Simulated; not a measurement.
# Where I_N puts its levels in the gap of Li9S3N (Pm-3m), part 2 of 2

Wanted: the transition levels of a substitutional impurity in Li9S3N (Pm-3m), from a cell of 104 host atoms with 1 N taken out and 1 I put in.

Place-levels on PBEsol runs: charge-transition levels and formation energies with image-charge correction and potential alignment at the atomic sites.

So far: The starting structure; Charge states.

## Step 3: Placing the levels, PBEsol

A charged cell interacts with its images and the background, and its potential has another zero than the host's. place-levels removes the first by a point-charge model, screened by the static dielectric constant since the ions have relaxed around the charge, and the second by comparing potentials at atoms far from the defect.

The host is a run of the defect-free crystal in the same cutoffs, grids and k-points, so that basis and sampling errors cancel in part in the differences. Its band edges come from a run of the primitive cell that searches the zone for them. Chemical potentials are energies per atom of N (N2 molecule) and I (solid I2 (Cmce)), run with the same functional and cutoff.

levels.point.yaml

```yaml
host:
  run: host.point.run
  levels_from: { run: edges.point.run }
states: [q0.point.run, qp1_M1.point.run, qp2.point.run, q0_M2.point.run]
geometry_from:
  q0.point.run: q0.relax.run
  qp1_M1.point.run: qp1_M1.relax.run
  qp2.point.run: qp2.relax.run
  q0_M2.point.run: q0_M2.relax.run
  host.point.run: host.relax.run
chemical_potentials:
  "N":
    energy: -378.471758
    dataset: "<sha256 of the dataset>"
  I:
    energy: -7432.288513
    dataset: <sha256 of the dataset>
epsilon: 4.54
static_epsilon: 11.18
vertical:
  - { from: qp1_M1.point.run, to: qp1_M1.point_neutral.run }
  - { from: qp2.point.run, to: qp2.point_neutral.run }
```

Started as:

```console
> dft place-levels levels.point.yaml -- --threads 4 --pin off --max-ram 7536MiB
```

Numbers of over 12 decimals in the logs are rounded to 6 here.

Output:

```text
[... repeated set-up lines and file paths are left out, and long positions are rounded to six places ...]
(+2/+1) 2.368 eV above the valence edge, in the conduction band
(+1/0) 2.445 eV above the valence edge (+2.632 eV without the band-filling correction), in the conduction band
formation energy of charge +2: -1.159 eV with the Fermi level at the valence edge
formation energy of charge +1: +1.209 eV with the Fermi level at the valence edge
formation energy of charge 0: +3.654 eV with the Fermi level at the valence edge
vertical +1 to 0: no energy, since no alignment is typed
  the change from vertical[0].from (qp1_M1.point.run) to vertical[0].to (qp1_M1.point_neutral.run): by its potential at epsilon 4.54 it stands at 0.500 0.500 0.501, with an rms radius of about 6.7 Å (3.7 3.6 4.2 Å across the planes of the cell's vectors); [...]
vertical +2 to 0: no energy, since no alignment is typed
  the change from vertical[1].from (qp2.point.run) to vertical[1].to (qp2.point_neutral.run): by its potential at epsilon 4.54 it stands at 0.500 0.500 0.500, with an rms radius of about 6.2 Å (3.6 3.6 3.6 Å across the planes of the cell's vectors); [...]
  edges by pbesol of host.levels_from (edges.point.run), its mesh sampled to repeats of 27.27 Å (the valence edge +0.075 eV and the conduction edge -0.572 eV from those of the host's own run), gap 2.365 eV; the host is sampled to repeats of 30.86 Å
  the defect's cells are sampled to repeats of 30.86 Å, like sampling
  charge +2: -46054.3776 eV with its correction of +1.242 eV, at epsilon 11.18, aligned at sites: +0.2860 eV, mean over 51 atomic sites at or beyond 5.45 Å from the defect at [0.5000, 0.5000, 0.5000], with +0.000000 for the charge's moments and without [...]
  charge +1: -46048.3245 eV with its correction of +0.485 eV, at epsilon 11.18, aligned at sites: +0.3173 eV, mean over 51 atomic sites at or beyond 5.45 Å from the defect at [0.5000, 0.5000, 0.5000], with +0.000000 for the charge's moments and without [...]
  charge 0: +0.000 eV for its dipole among its images, +0.000 omitted
  charge 0: states[0] (q0.point.run) stands 0.033 eV higher, with a moment of 0.00 μB against 2.00
  of states[2] (qp2.point.run): it parts from the run at its places by a charge that spreads by about 3.6 Å along one vector (1.9 Å or more is wide), by its potential at epsilon 4.54, taken for that of held ions (one typed too small widens it), where the cell [...]
  of states[1] (qp1_M1.point.run): it parts from the run at its places by a charge that spreads by about 4.2 Å along one vector (1.9 Å or more is wide), by its potential at epsilon 4.54, taken for that of held ions (one typed too small widens it), where the [...]
  of states[3] (q0_M2.point.run): a band-filling correction moves a carrier to the host's band edge, which changes its energy by -0.187 eV; its displacements don't fall off away from the defect: farther atoms stand 0.049 Å off the host's places. [...]
  of states[0] (q0.point.run): its alignment with the host at atomic sites is doubtful: the mean over the far sites moves by +0.0562 eV from their farther parts to their nearer, more than 0.05 eV. [...]
  of vertical[0].from (qp1_M1.point.run): its displacements don't fall off away from the defect: farther atoms stand 0.049 Å off the host's places. [...]
  vertical[0].to (qp1_M1.point_neutral.run): levels filled in part (TS 0.014 eV): its energy is of no whole electron's
  of vertical[0].to (qp1_M1.point_neutral.run): its displacements don't fall off away from the defect: farther atoms stand 0.049 Å off the host's places. [...]
  of vertical[1].from (qp2.point.run): its displacements don't fall off away from the defect: farther atoms stand 0.047 Å off the host's places. [...]
  vertical[1].to (qp2.point_neutral.run): levels filled in part (TS 0.038 eV): its energy is of no whole electron's
  of vertical[1].to (qp2.point_neutral.run): its displacements don't fall off away from the defect: farther atoms stand 0.047 Å off the host's places. [...]
```

Run time: 0.68 s. Hardware: 4 threads of Intel Xeon Platinum 8223CL at 3.00GHz (Skylake/Cascade Lake), shared host.

Under PBEsol the gap is 2.37 eV, (+2/+1) 2.37, (+1/0) 2.45 (outside the gap) (with band filling) eV.

Levels between the charges placed, in eV above the valence top:

```
        gap (eV)  (+2/+1)  (+1/0)
PBEsol      2.37     2.37    2.45
```

Corrections by state:

```
charge  moment (μB)  image terms and alignment (eV)  band filling (eV)  ε used  over the lowest of its charge, as the program ranks them, band filling apart (eV)
    +2          0.0                           1.242                  -   11.18                                                                              0.000
    +1          1.0                           0.485                  -   11.18                                                                              0.000
     0          2.0                           0.000             -0.187       -                                                                              0.000
     0          0.0                           0.000                  -       -                                                                              0.033
```

The charged structures listed were also run neutral, and place-levels reads from each pair, by the potential or the spins, how wide the charge is by which they differ; that can be the carrier of either run.

```
charge  rms radius (Å)  spread where it is widest against the cell (Å)  wide from (Å)  reading
    +2             6.2                                            3.60           1.89     wide
    +1             6.7                                            4.19           1.89     wide
```

The neutral runs of these pairs need not share the spin of the lowest neutral state, and very wide values only mean spread over the cell.

From the program's caveats on the states, each cut to its opening words:

- charge +2: it parts from the run at its places by a charge that spreads by about 3.6 Å along one vector (1.9 Å or more is wide), by its potential at epsilon 4.54, taken [...]
- charge +2: its alignment with the host at atomic sites is doubtful: the mean over the far sites moves by +0.0925 eV from their farther parts to their nearer, more than [...]
- charge +2: its displacements don't fall off away from the defect: farther atoms stand 0.047 Å off the host's places
- charge +1 (1 μB): it parts from the run at its places by a charge that spreads by about 4.2 Å along one vector (1.9 Å or more is wide), by its potential at epsilon 4.54, taken [...]
- charge +1 (1 μB): its alignment with the host at atomic sites is doubtful: the mean over the far sites moves by +0.0808 eV from their farther parts to their nearer, more than [...]
- charge +1 (1 μB), 0 (2 μB): its displacements don't fall off away from the defect: farther atoms stand 0.049 Å off the host's places
- charge 0 (2 μB): a band-filling correction moves a carrier to the host's band edge, which changes its energy by -0.187 eV
- charge 0: its alignment with the host at atomic sites is doubtful: the mean over the far sites moves by +0.0562 eV from their farther parts to their nearer, more than [...]
- charge 0: its displacements don't fall off away from the defect: farther atoms stand 0.053 Å off the host's places

Chemical potentials of the elements' reference phases, run alike. Formation energies (elemental references), with the Fermi level at the valence top and at the conduction bottom (gap 2.37 eV):

```
charge  at valence top (eV)  at conduction bottom (eV)  correction included (eV)
    +2                -1.16                       3.57                      1.24
    +1                 1.21                       3.57                      0.48
     0                 3.65                       3.65                     -0.19
```

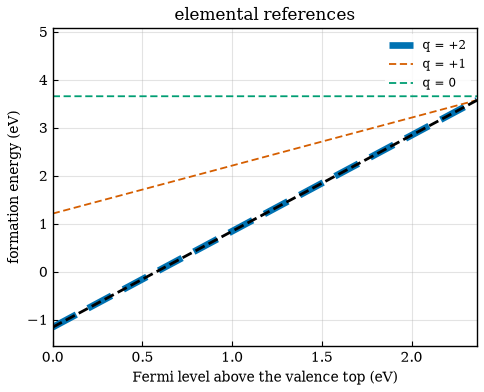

Formation energy against Fermi level; the thick line follows the lowest charge state.

The charge transition levels (eV, zero at the valence-band top of the host):

```
     conduction bottom  valence top
I_N               2.37         0.00
```

```
       level  energy (eV)
I_N  (+2/+1)         2.37
I_N   (+1/0)         2.45
```

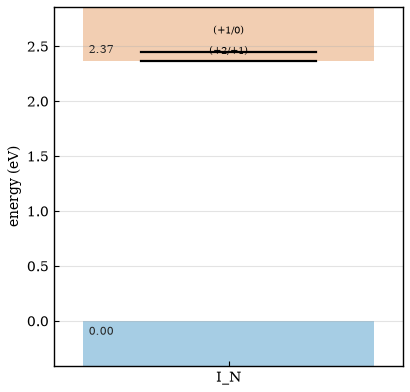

Charge transition levels. Shaded: valence and conduction bands.

## Step 4: The same at the relaxations' own k-points

The relaxations' own energies give the levels at their sampling, for comparison.

levels.relax_mesh.yaml

```yaml
host:
  run: host.relax.run
  levels_from: { run: edges.relax.run }
states: [q0.relax.run, qp1_M1.relax.run, qp2.relax.run, q0_M2.relax.run]
chemical_potentials:
  "N":
    energy: -378.471758
    dataset: "<sha256 of the dataset>"
  I:
    energy: -7432.288513
    dataset: <sha256 of the dataset>
```

Started as:

```console
> dft place-levels levels.relax_mesh.yaml -- --threads 4 --pin off --max-ram 7536MiB
```

Output:

```text
(+2/+1) 2.365 eV above the valence edge, 0.000 eV under the conduction edge
[...]
formation energy of charge +2: -1.160 eV with the Fermi level at the valence edge
formation energy of charge +1: +1.205 eV with the Fermi level at the valence edge
formation energy of charge 0: +3.653 eV with the Fermi level at the valence edge
  edges by pbesol of host.levels_from (edges.relax.run), its mesh sampled to repeats of 27.27 Å (the valence edge +0.075 eV and the conduction edge -0.572 eV from those of the host's own run), gap 2.365 eV; the host is sampled to repeats of 15.43 Å
[... the lines on each state left out ...]
```

Wall time 0.26 s (4 threads).

Levels between neighbouring charges, in eV above the valence top:

```
                        gap (eV)  (+2/+1)  (+1/0)
one point at (¼, ¼, ¼)      2.37     2.36    2.45
  a 2×2×2 shifted mesh      2.37     2.37    2.45
```

Going from one point at (¼, ¼, ¼) to a 2×2×2 shifted mesh moves the levels that carry no band-filling term by up to 0.00 eV and formation energies against the elements by up to 0.00 eV; band-filling terms, which differ between samplings, are in these energies.

## Step 5: Placing the levels, LDA

LDA on the same structure is run to see how far the result rests on the functional, though not on the errors that semilocal functionals share; the sampling changes too, to one point at (¼, ¼, ¼), so differences hold both changes.

qp1_M1.lda/input.yaml

```yaml
crystal:
  checkpoint: "../qp1_M1.relax.run"
  host: checkpoint
total_charge: 1
basis:
  ecutwfc: 420
  xc_grid: 2
hamiltonian:
  xc: lda
kpoints:
  mp_grid: { grid: [1, 1, 1], shift: [0.25, 0.25, 0.25] }
magnetization:
  spin_polarized: true
  initial_magnetization: 1
  spin_locking: { lock_magnetization: hard }
scf:
  occupations: { method: fermi_dirac, width: 0.01 }
  max_iter: 100
output:
  forces: true
  eigenvalues: true
  charged_corrections:
    epsilon: 4.54
    static_epsilon: 11.18
    defect_position: [0.5, 0.5, 0.5]
  eigenstates: { localisation: true }
  populations: true
  efg: {}
  band_densities: [{ bands: [v1, v1] }, { bands: [c1, c1] }]
  write_density: true
  write_potential: true
  volumetric_format: npy
checkpoint:
  write: "../qp1_M1.lda.run"
  compress: false
  write_wavefunctions: false
  write_every: 100000
```

Wall time 70 s (4 threads); peak memory 3.9 GiB; 4.5 min of CPU time.

levels.lda.yaml

```yaml
host:
  run: host.lda.run
  levels_from: { run: edges.lda.run }
states: [q0.lda.run, qp1_M1.lda.run, qp2.lda.run, q0_M2.lda.run]
geometry_from:
  q0.lda.run: q0.relax.run
  qp1_M1.lda.run: qp1_M1.relax.run
  qp2.lda.run: qp2.relax.run
  q0_M2.lda.run: q0_M2.relax.run
  host.lda.run: host.relax.run
chemical_potentials:
  "N":
    energy: -373.57575
    dataset: "<sha256 of the dataset>"
  I:
    energy: -7355.860241
    dataset: <sha256 of the dataset>
```

Started as:

```console
> dft place-levels levels.lda.yaml -- --threads 4 --pin off --max-ram 7536MiB
```

Output:

```text
(+2/+1) 2.393 eV above the valence edge, in the conduction band
[...]
formation energy of charge +2: -1.428 eV with the Fermi level at the valence edge
formation energy of charge +1: +0.966 eV with the Fermi level at the valence edge
formation energy of charge 0: +3.387 eV with the Fermi level at the valence edge
  edges by lda of host.levels_from (edges.lda.run), its mesh sampled to repeats of 27.27 Å (the valence edge +0.076 eV and the conduction edge -0.571 eV from those of the host's own run), gap 2.363 eV; the host is sampled to repeats of 15.43 Å
[... the lines on each state left out ...]
```

Wall time 0.46 s (4 threads).

Under LDA the gap is 2.36 eV, (+2/+1) 2.39 (outside the gap), (+1/0) 2.42 (outside the gap) (with band filling) eV.

## Step 6: The ladder

Levels between neighbouring charges, in eV above each run's own valence top:

```
                                     gap (eV)  (+2/+1)  (+1/0)  CPU time a state at this stage (restarts are quicker than cold starts)
         PBEsol, 2×2×2 shifted mesh      2.37     2.37    2.45                                                                  11 min
LDA on PBEsol structures, (¼, ¼, ¼)      2.36     2.39    2.42                                                                 3.1 min
```

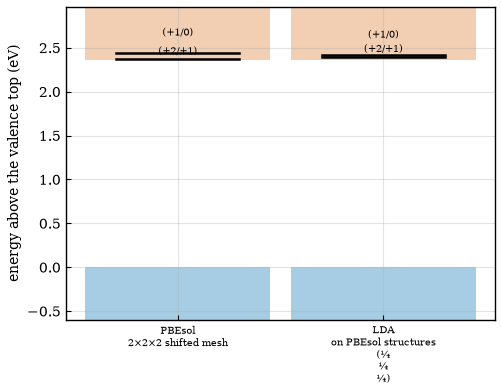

Levels between stable charges at each rung, each against its own band edges (shaded).

## Step 7: What came out

```json
{
 "gap of the host": "2.37 eV (PBEsol)",
 "level (plus 2/plus 1)": "2.37 eV above the valence top, at the conduction bottom",
 "level (plus 1/0)": "2.45 eV above the valence top, past the conduction bottom (2.63 eV above the valence top without the band-filling term)",
 "lowest of the charges placed, just above the valence top (0.02 eV)": "+2",
 "lowest of the charges placed, just below the conduction bottom (0.02 eV)": "+2",
 "lowest formation energy at mid-gap of the charges run, elemental references": "1.21 eV"
}
```

What this shows: Of the charges placed (0, +1 and +2), +2 is the lowest from 0.02 eV above the valence top to 0.02 eV below the conduction bottom, a gap of 2.37 eV. (+2/+1) lies 0.00 eV from a band edge, less than the doubt on such levels. Charges above +2 and below 0 were not placed, so these runs say nothing of levels that involve them. States placed: +2 at 0 μB; +1 at 1 μB; 0 at 2 μB and 0 μB. Other spin states or structures, where not listed, weren't placed. The program finds carriers beyond a band edge of the host and adds a band-filling term at charge 0 (-0.19 eV); steps to such a charge show no bound level, and a defect level inside a band would be read the same way. I is taken at its element; compounds, which aren't counted here, bound the chemical potentials and would shift these formation energies. Going from one point at (¼, ¼, ¼) to a 2×2×2 shifted mesh moves the levels that carry no band-filling term by up to 0.00 eV and formation energies against the elements by up to 0.00 eV; band-filling terms, which differ between samplings, are in these energies. The program doubts the alignment of potentials for at least one state, a sign that the cell is small. Limits: PBEsol makes the gap too small and tends to spread out bound carriers; where a gas molecule sets a chemical potential or the host's formation energy, its binding is uncorrected; spin–orbit coupling, which can matter with heavy atoms, is left out.

[Logs are printed without paths, hosts, clocks, repeated set-up lines and the standing remarks that a program may print on its own settings, such as how far it seeks lower states.]

[Hosts, paths, dates, database ids (printed as entryN), source tags and the programs' standing remarks are cut or masked in the printed files.]

[Where a table of states has a column of steps, it counts the stored structures, which are thinned; the runs took as many ionic steps or more.]

[A defect's name tells the site on which it was built; relaxed atoms can leave that site.]

[For some hosts the program warned that the k-mesh of the response run may be too coarse for force constants and the static dielectric constant; such warnings are not shown here.]
